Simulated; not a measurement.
# ZrO2 (P2_1/c): the host for defect calculations, part 2 of 2

Before any defect goes in: ZrO2 (P2_1/c) at rest, and how it screens a charge.

Plane-wave PAW DFT, PBEsol; relaxation of the host's cell and atoms; PAW set soft_1 (the session's first sound run).

So far. Step 3 (Dielectric tensors of the host): The principal values of the electronic dielectric tensor are 5.00, 5.46 and 5.47. The principal values of the static dielectric tensor are 16.87, 21.49 and 23.57.

## 4. Defect free supercell relaxed in its symmetry

This step: plane-wave PAW DFT, PBEsol; relaxation of the defect-free supercell in its symmetry; PAW set soft_1.

System of this step: ZrO2 (P2_1/c). The cell holds 96 atoms: 32 Zr and 64 O. Its edges and angles: a = 10.256 Å, b = 10.422 Å, c = 10.592 Å, α = 90.0°, β = 99.6°, γ = 90.0°.

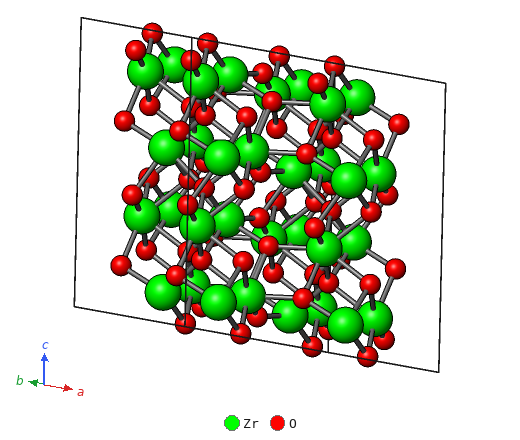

The cell of this step (zirconium green, oxygen red).

Input file pristine.symmetric/input.yaml:

```yaml
crystal:
  lattice:
    - [10.2558166326, 0.0, -0.0142250002]
    - [0.0, 10.4224558418, 0.0]
    - [-1.7533992534, 0.0, 10.4458632085]
  atoms:
    - { symbol: Zr, position: [0.3614241131, 0.478364186, 0.3952631657] }
    - { symbol: Zr, position: [0.3614241131, 0.271635814, 0.1452631656] }
    - { symbol: Zr, position: [0.1385758869, 0.228364186, 0.3547368343] }
    - { symbol: Zr, position: [0.1385758869, 0.021635814, 0.1047368344] }
    - { symbol: O, position: [0.0349890657, 0.0817622649, 0.4206735136] }
    - { symbol: O, position: [0.0349890657, 0.1682377351, 0.1706735136] }
    - { symbol: O, position: [0.2756693928, 0.1288590222, 0.0102436683] }
    - { symbol: O, position: [0.2243306072, 0.3788590222, 0.2397563318] }
    - { symbol: O, position: [0.2756693928, 0.1211409778, 0.2602436682] }
    - { symbol: O, position: [0.2243306072, 0.3711409778, 0.4897563318] }
    - { symbol: O, position: [0.4650109343, 0.3317622649, 0.3293264864] }
    - { symbol: O, position: [0.4650109343, 0.4182377351, 0.0793264864] }
    - { symbol: Zr, position: [0.3614241131, 0.478364186, 0.8952631656] }
    - { symbol: Zr, position: [0.3614241131, 0.271635814, 0.6452631656] }
    - { symbol: Zr, position: [0.1385758869, 0.228364186, 0.8547368343] }
    - { symbol: Zr, position: [0.1385758869, 0.021635814, 0.6047368344] }
    - { symbol: O, position: [0.0349890657, 0.0817622649, 0.9206735136] }
    - { symbol: O, position: [0.0349890657, 0.1682377351, 0.6706735135] }
    - { symbol: O, position: [0.2756693928, 0.1288590222, 0.5102436682] }
    - { symbol: O, position: [0.2243306072, 0.3788590222, 0.7397563318] }
    - { symbol: O, position: [0.2756693928, 0.1211409778, 0.7602436682] }
    - { symbol: O, position: [0.2243306072, 0.3711409778, 0.9897563318] }
    - { symbol: O, position: [0.4650109343, 0.3317622649, 0.8293264865] }
    - { symbol: O, position: [0.4650109343, 0.4182377351, 0.5793264864] }
    - { symbol: Zr, position: [0.3614241131, 0.978364186, 0.3952631657] }
    - { symbol: Zr, position: [0.3614241131, 0.771635814, 0.1452631656] }
    - { symbol: Zr, position: [0.1385758869, 0.728364186, 0.3547368343] }
    - { symbol: Zr, position: [0.1385758869, 0.521635814, 0.1047368344] }
    - { symbol: O, position: [0.0349890657, 0.5817622649, 0.4206735136] }
    - { symbol: O, position: [0.0349890657, 0.6682377351, 0.1706735136] }
[... 60 atom lines left out ...]
    - { symbol: O, position: [0.7756693928, 0.6288590222, 0.5102436682] }
    - { symbol: O, position: [0.7243306072, 0.8788590222, 0.7397563318] }
    - { symbol: O, position: [0.7756693928, 0.6211409778, 0.7602436682] }
    - { symbol: O, position: [0.7243306072, 0.8711409778, 0.9897563318] }
    - { symbol: O, position: [0.9650109343, 0.8317622649, 0.8293264865] }
    - { symbol: O, position: [0.9650109343, 0.9182377351, 0.5793264864] }
basis:
  ecutwfc: 420
  xc_grid: 2
hamiltonian:
  xc: pbesol
  pseudopotentials: { kind: paw, paw: { folder: soft_1 }, xc_functional: pbe }
kpoints:
  mp_grid: { grid: [1, 1, 1] }
scf:
  occupations: { method: fermi_dirac, width: 0.01 }
  max_iter: 100
  lower_state_search: "off"
output:
  forces: true
relax:
  f_tol: 0.015
  max_steps: 60
  escape_saddle: false
checkpoint:
  write: "../pristine.symmetric.run"
  compress: false
  write_wavefunctions: false
  write_every: 100000
```

On the command line:

```sh
dft run input.yaml --threads 32 --pin off --max-ram 84787MiB --backend cuda --events-out ev --progress --plain --runs-dir out --max-vram 78GiB
```

Numbers of over 12 decimals in the logs are rounded to 6 here.

Output:

```text
[...]
device memory: the entry about to start is reckoned to put 3.7 GiB on a device that reports 174.4 GiB free (of which the cap on the GPU budget leaves the run 78.0 GiB)
GPU FFT provider: cuFFT
GPU libraries: cuBLAS 13.8.1, cuFFT 12.4.0, cuSOLVER 12.3.2
GPU matrix products: emulated (plane waves: as basis.precision tells), large ones in fixed point in workspaces of 1.00 GiB
Crystal: 96 atoms, lattice volume = 1116.307 Å³
Basis set: ecut = 420 eV, 21833 PW (Γ), exchange–correlation on 144×144×144 points (8 copies of the dense FFT grid, shifted against one another)
Bands: 480, of which v1, the nominal top of the filled ones, is band 384 counted from 1 (383 counted from 0)
Symmetry: 32 space group operations
[...]
k-points: 1
[...]
GPU buffer pool allocated for 373248 grid points (all kernels)
GPU transforms: local potential and band sums: pruned to the plane-wave sphere, on 72×72×72
[...]
SCF iter   1: F=—  HF=-168188.908416 eV  |Δ(HF+E_count)|=         —  Δρ=5.21e-2  dr2=2.77e1  Hψ=1729
[...]
SCF iter   9: F=-168185.457623 eV  HF=-168185.457623 eV  |Δ(HF+E_count)|=   1.11e-5  Δρ=4.83e-6  dr2=2.88e-7  Hψ=1438
SCF 1 converged in 9 iterations: F = -168185.457623 eV  dr2 = 2.88e-7
[...]
relax step   1: F+E_penalty+E_count = -168185.45762338 eV  Δ(F+E_penalty+E_count) = +0.000e0 eV  max|allowed force component| = 1.384e-2 eV/Å  Δτ_max = 0.0000 Å  (9 SCF iters, dr2 threshold 5.63e-6 eV, accepted)
[...]
SCF iter   3: F=-168185.457623 eV  HF=-168185.457623 eV  |Δ(HF+E_count)|=   1.15e-7  Δρ=2.12e-6  dr2=4.31e-8  Hψ=1252
SCF 2 converged in 3 iterations: F = -168185.457623 eV  dr2 = 4.31e-8
relax step   2: F+E_penalty+E_count = -168185.45762342 eV  Δ(F+E_penalty+E_count) = -3.848e-8 eV  max|allowed force component| = 1.384e-2 eV/Å  Δτ_max = 0.0000 Å  (3 SCF iters, accepted)
SCF converged after 3 iterations
Free energy (F): -168185.457623 eV
[...]
Internal energy: -168185.457623 eV  (E = F + TS)
E sigma→0 (E₀):  -168185.457623 eV
Fermi energy:    12.244474 eV
[...]
--- Forces (eV/Å), atoms counted from 1 ---
  atom   1  Zr     0.01168384    -0.01383824     0.00984168
  atom   2  Zr     0.01168384     0.01383824     0.00984168
  atom   3  Zr    -0.01168384    -0.01383824    -0.00984168
  atom   4  Zr    -0.01168384     0.01383824    -0.00984168
  atom   5  O      0.00043025    -0.00131157     0.01136325
  atom   6  O      0.00043025     0.00131157     0.01136325
  [... 90 more lines of this table ...]
  max |Σ_I F_I| component: 1.11e-17 eV/Å
--- Relaxed structure (2 steps of the walk, 2 accepted, 0 SCFs on fresh bases) ---
  F+E_penalty+E_count = -168185.45762342 eV   max|allowed force component| = 1.384e-2 eV/Å
  atoms:
    - { symbol: Zr, position: [0.3614241131, 0.478364, 0.395263] }
    - { symbol: Zr, position: [0.361424, 0.271635814, 0.145263] }
    - { symbol: Zr, position: [0.1385758869, 0.228364, 0.354737] }
    - { symbol: Zr, position: [0.138576, 0.021636, 0.104737] }
    - { symbol: O, position: [0.0349890657, 0.081762, 0.420674] }
    - { symbol: O, position: [0.0349890657, 0.168238, 0.170674] }
  [... 90 more lines of this table ...]
```

It took 2.3 s on 1 × NVIDIA GB200 with 32 threads of Arm Neoverse V2, shared host; peak memory 1.1 GiB.

Hardly anything moved in the relaxation; the energy changed by under 0.2 meV an atom.

## 5. Defect free supercell relaxed from displaced atoms

This step: plane-wave PAW DFT, PBEsol; relaxation of the defect-free supercell from random displacements, a test of the host's stability; PAW set soft_1.

pristine.rattled/input.yaml, as its differences from pristine.symmetric/input.yaml of step 4:

```diff
@@ -59,6 +59,6 @@
   f_tol: 0.015
-  max_steps: 60
-  escape_saddle: false
+  max_steps: 120
+  random_displacement: { amplitude: 0.06, seed: 9747 }
 checkpoint:
-  write: "../pristine.symmetric.run"
+  write: "../pristine.rattled.run"
   compress: false
```

Output:

```text
[...]
Crystal: 96 atoms, lattice volume = 1116.307 Å³
Basis set: ecut = 420 eV, 21833 PW (Γ), exchange–correlation on 144×144×144 points (8 copies of the dense FFT grid, shifted against one another)
Bands: 480, of which v1, the nominal top of the filled ones, is band 384 counted from 1 (383 counted from 0)
Symmetry: 1 space group operations
k-points: 1
[...]
SCF iter   1: F=—  HF=-168186.301111 eV  |Δ(HF+E_count)|=         —  Δρ=5.30e-2  dr2=2.89e1  Hψ=1725
[...]
SCF iter   2: F=—  HF=-168183.548988 eV  |Δ(HF+E_count)|=    2.75e0  Δρ=3.11e-2  dr2=9.53e0  Hψ=779
[...]
SCF iter  10: F=-168182.401717 eV  HF=-168182.401717 eV  |Δ(HF+E_count)|=   2.63e-7  Δρ=7.81e-6  dr2=6.99e-7  Hψ=1433
SCF 1 converged in 10 iterations: F = -168182.401717 eV  dr2 = 6.99e-7
[...]
relax step   1: F+E_penalty+E_count = -168182.40171721 eV  Δ(F+E_penalty+E_count) = +0.000e0 eV  max|allowed force component| = 2.428e0 eV/Å  Δτ_max = 0.0000 Å  (10 SCF iters, dr2 threshold 5.63e-6 eV, accepted)
[...]
relax step   2: F+E_penalty+E_count = -168184.59934792 eV  Δ(F+E_penalty+E_count) = -2.198e0 eV  max|allowed force component| = 1.075e0 eV/Å  Δτ_max = 0.1242 Å  (7 SCF iters, dr2 threshold 1.00e-4 eV, accepted)
relax step   3: F+E_penalty+E_count = -168185.45629996 eV  Δ(F+E_penalty+E_count) = -8.570e-1 eV  max|allowed force component| = 3.546e-2 eV/Å  Δτ_max = 0.0760 Å  (5 SCF iters, dr2 threshold 7.22e-5 eV, accepted)
relax step   4: F+E_penalty+E_count = -168185.45632376 eV  Δ(F+E_penalty+E_count) = -2.379e-5 eV  max|allowed force component| = 3.563e-2 eV/Å  Δτ_max = 0.0000 Å  (5 SCF iters, accepted)
[...]
SCF iter   1: F=—  HF=-168185.455043 eV  |Δ(HF+E_count)|=         —  Δρ=5.24e-4  dr2=1.89e-3  Hψ=814
[...]
SCF iter   2: F=—  HF=-168185.454812 eV  |Δ(HF+E_count)|=   2.31e-4  Δρ=2.89e-4  dr2=5.88e-4  Hψ=552
[...]
SCF iter   7: F=-168185.458831 eV  HF=-168185.458831 eV  |Δ(HF+E_count)|=   2.24e-8  Δρ=1.07e-6  dr2=1.12e-8  Hψ=1244
SCF 5 converged in 7 iterations: F = -168185.458831 eV  dr2 = 1.12e-8
[...]
relax step   5: F+E_penalty+E_count = -168185.45883132 eV  Δ(F+E_penalty+E_count) = -2.508e-3 eV  max|allowed force component| = 2.925e-3 eV/Å  Δτ_max = 0.0146 Å  (7 SCF iters, accepted)
SCF converged after 7 iterations
Free energy (F): -168185.458831 eV
[...]
Internal energy: -168185.458831 eV  (E = F + TS)
E sigma→0 (E₀):  -168185.458831 eV
Fermi energy:    12.244694 eV
[...]
--- Forces (eV/Å), atoms counted from 1 ---
  atom   1  Zr    -0.00019722    -0.00024505     0.00148051
  atom   2  Zr     0.00054158     0.00176779     0.00197533
  atom   3  Zr    -0.00061398    -0.00052946    -0.00044126
  atom   4  Zr    -0.00088240     0.00085890     0.00034177
  atom   5  O      0.00108612    -0.00019652     0.00059357
  atom   6  O      0.00207762    -0.00153635     0.00046696
  [... 90 more lines of this table ...]
  max |Σ_I F_I| component: 4.22e-5 eV/Å
--- Relaxed structure (5 steps of the walk, 5 accepted, 0 SCFs on fresh bases) ---
  F+E_penalty+E_count = -168185.45883132 eV   max|allowed force component| = 2.925e-3 eV/Å
  atoms:
    - { symbol: Zr, position: [0.361990, 0.478944, 0.395421] }
    - { symbol: Zr, position: [0.361982, 0.272503, 0.145435] }
    - { symbol: Zr, position: [0.139085, 0.228958, 0.354895] }
    - { symbol: Zr, position: [0.139090, 0.022511, 0.104911] }
    - { symbol: O, position: [0.035323, 0.082907, 0.421281] }
    - { symbol: O, position: [0.035321, 0.168575, 0.171275] }
  [... 90 more lines of this table ...]
```

Run time: 4.3 s. Hardware: 1 × NVIDIA GB200 with 32 threads; peak memory 1.1 GiB.

Step by step:

```tsv
step	energy less that of the first step (eV)	largest force component (eV/Å)
1	0.0000	2.4278
2	-2.1976	1.0746
3	-3.0546	0.0355
4	-3.0546	0.0356
5	-3.0571	0.0029
```

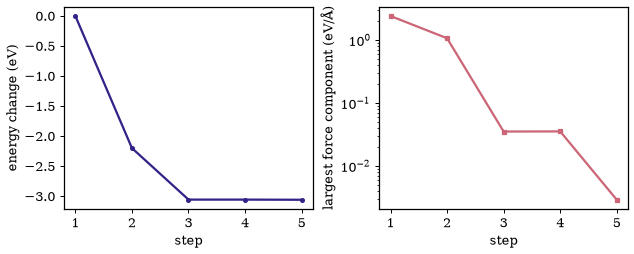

Energy and largest force along the relaxation.

The relaxation ends 32 meV an atom lower than the displaced start, with a largest force component of 0.0029 eV/Å.

## 6. Host on a dense mesh

This step: plane-wave PAW DFT, PBEsol; single point of the defect-free host, a test of the k-point sampling; PAW set soft_1.

System of this step: ZrO2 (P2_1/c). The structure is monoclinic, space group P2_1/c (No. 14). Conventional cell: a = 5.128 Å, b = 5.211 Å, c = 5.296 Å, α = 90.00°, β = 99.61°, γ = 90.00°. Nearest to Zr lie 7 O at 2.05 to 2.25 Å. O has 3 Zr at 2.05 to 2.15 Å nearest. Nearest to O lie 4 Zr at 2.15 to 2.25 Å. Farther neighbours and most contacts between anions are not listed.

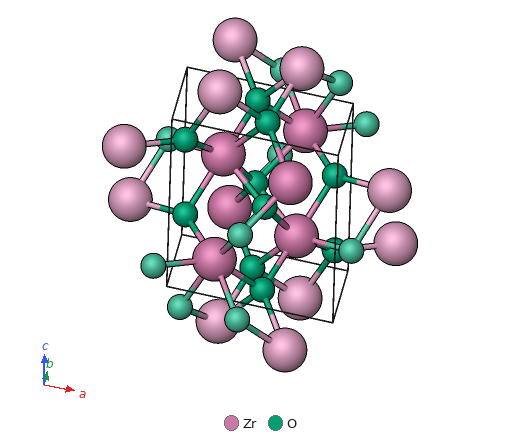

The cell of this step (zirconium pink, oxygen teal). Some periodic images of atoms are drawn too.

Input file dense/input.yaml:

```yaml
crystal:
  lattice:
    - [5.1279083163, 0.0, -0.0071125001]
    - [0.0, 5.2112279209, 0.0]
    - [-0.8766996267, 0.0, 5.2229316043]
  atoms:
    - { symbol: Zr, position: [0.7228482262, 0.956728372, 0.7905263313] }
    - { symbol: Zr, position: [0.7228482262, 0.543271628, 0.2905263313] }
    - { symbol: Zr, position: [0.2771517738, 0.456728372, 0.7094736687] }
    - { symbol: Zr, position: [0.2771517738, 0.043271628, 0.2094736687] }
    - { symbol: O, position: [0.0699781314, 0.1635245298, 0.8413470271] }
    - { symbol: O, position: [0.0699781314, 0.3364754702, 0.3413470271] }
    - { symbol: O, position: [0.5513387855, 0.2577180443, 0.0204873365] }
    - { symbol: O, position: [0.4486612145, 0.7577180443, 0.4795126635] }
    - { symbol: O, position: [0.5513387855, 0.2422819557, 0.5204873365] }
    - { symbol: O, position: [0.4486612145, 0.7422819557, 0.9795126635] }
    - { symbol: O, position: [0.9300218686, 0.6635245298, 0.6586529729] }
    - { symbol: O, position: [0.9300218686, 0.8364754702, 0.1586529729] }
basis:
  ecutwfc: 420
  xc_grid: 2
hamiltonian:
  xc: pbesol
  pseudopotentials: { kind: paw, paw: { folder: soft_1 }, xc_functional: pbe }
kpoints:
  mp_grid: { grid: [6, 6, 6] }
scf:
  occupations: { method: fermi_dirac, width: 0.01 }
  max_iter: 100
  lower_state_search: "off"
checkpoint:
  write: "../dense.run"
  compress: false
  write_wavefunctions: false
  write_every: 100000
```

Output:

```text
[...]
GPU FFT provider: cuFFT
GPU libraries: cuBLAS 13.8.1, cuFFT 12.4.0, cuSOLVER 12.3.2
[...]
Crystal: 12 atoms, lattice volume = 139.538 Å³
Basis set: ecut = 420 eV, 2735 PW (Γ), exchange–correlation on 72×72×72 points (8 copies of the dense FFT grid, shifted against one another)
Bands: 60, of which v1, the nominal top of the filled ones, is band 48 counted from 1 (47 counted from 0)
Symmetry: 4 space group operations
[...]
k-points: 80 of 216
[...]
GPU buffer pool allocated for 46656 grid points (all kernels)
[...]
SCF iter   1: F=—  HF=-21023.644070 eV  |Δ(HF+E_count)|=         —  Δρ=5.20e-2  dr2=3.43e0  Hψ=17641
[...]
SCF iter   9: F=-21023.217648 eV  HF=-21023.217648 eV  |Δ(HF+E_count)|=   1.36e-6  Δρ=4.48e-6  dr2=3.27e-8  Hψ=13022
SCF 1 converged in 9 iterations: F = -21023.217648 eV  dr2 = 3.27e-8
[...]
SCF converged after 9 iterations
Free energy (F): -21023.217648 eV
[...]
Internal energy: -21023.217648 eV  (E = F + TS)
E sigma→0 (E₀):  -21023.217648 eV
Fermi energy:    12.242516 eV
[...]
```

It took 1.7 s on 1 × NVIDIA GB200 with 32 threads; peak memory 0.88 GiB.

## 7. Defect free supercell at the zone centre

System of this step: ZrO2 (P2_1/c). The cell holds 96 atoms: 32 Zr and 64 O. Cell: a = 10.256 Å, b = 10.422 Å, c = 10.592 Å, α = 90.0°, β = 99.6°, γ = 90.0°.

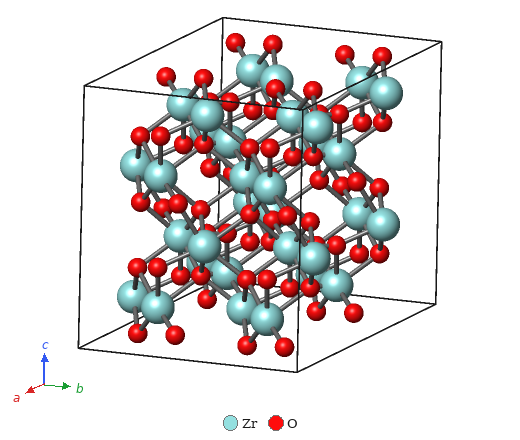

The cell of this step (zirconium light teal, oxygen red).

pristine.sampling_gamma/input.yaml, as its differences from pristine.rattled/input.yaml of step 5:

```diff
@@ -55,10 +55,4 @@
   lower_state_search: "off"
-output:
-  forces: true
-relax:
-  f_tol: 0.015
-  max_steps: 120
-  random_displacement: { amplitude: 0.06, seed: 9747 }
 checkpoint:
-  write: "../pristine.rattled.run"
+  write: "../pristine.sampling_gamma.run"
   compress: false
```

Output:

```text
[...]
GPU FFT provider: cuFFT
GPU libraries: cuBLAS 13.8.1, cuFFT 12.4.0, cuSOLVER 12.3.2
[...]
Crystal: 96 atoms, lattice volume = 1116.307 Å³
Basis set: ecut = 420 eV, 21833 PW (Γ), exchange–correlation on 144×144×144 points (8 copies of the dense FFT grid, shifted against one another)
Bands: 480, of which v1, the nominal top of the filled ones, is band 384 counted from 1 (383 counted from 0)
Symmetry: 32 space group operations
[...]
k-points: 1
[...]
GPU buffer pool allocated for 373248 grid points (all kernels)
[...]
SCF iter   1: F=—  HF=-168188.908422 eV  |Δ(HF+E_count)|=         —  Δρ=5.21e-2  dr2=2.77e1  Hψ=1729
[...]
SCF iter  10: F=-168185.457623 eV  HF=-168185.457623 eV  |Δ(HF+E_count)|=   2.63e-7  Δρ=8.47e-7  dr2=8.34e-9  Hψ=1172
SCF 1 converged in 10 iterations: F = -168185.457623 eV  dr2 = 8.34e-9
[...]
SCF converged after 10 iterations
Free energy (F): -168185.457623 eV
[...]
Internal energy: -168185.457623 eV  (E = F + TS)
E sigma→0 (E₀):  -168185.457623 eV
Fermi energy:    12.244472 eV
[...]
```

It took 1.6 s on 1 × NVIDIA GB200 with 32 threads; peak memory 1.1 GiB.

## 8. Summary of results

```
primitive cell vectors, lengths                                      : 5.128, 5.211, 5.296 Å
electronic dielectric constant                                       : principal values (5.00, 5.46, 5.47)
static dielectric constant                                           : principal values (16.87, 21.49, 23.57)
gap on the k-mesh of the response run (PBEsol)                       : 3.63 eV
supercell relaxed in its symmetry less the displaced and relaxed one : 0.001 eV
energy an atom at the zone centre alone less that on the dense mesh  : 0.003 eV
```

What this shows: Step 5: The energy fell by 3.057 eV from the randomly displaced start; against the sites as typed, O72 ends farthest off, by 0.01 Å, once the mean shift is taken out. The displaced cell ends within 0.01 eV of the symmetric one relaxed in its symmetry, so no lower structure shows in this supercell. The k-mesh can miss the band edges, so this gap is an upper bound at this level. All at zero temperature.

[Logs are printed without paths, hosts, clocks, repeated set-up lines and the standing remarks that a program may print on its own settings, such as how far it seeks lower states.]

[Hosts, paths, dates, database ids (printed as entryN), source tags and the programs' standing remarks are cut or masked in the printed files.]

[Runs of the host that timed out are not shown.]

[For some hosts the program warned that the k-mesh of the response run may be too coarse for force constants and the static dielectric constant; such warnings are not always shown.]
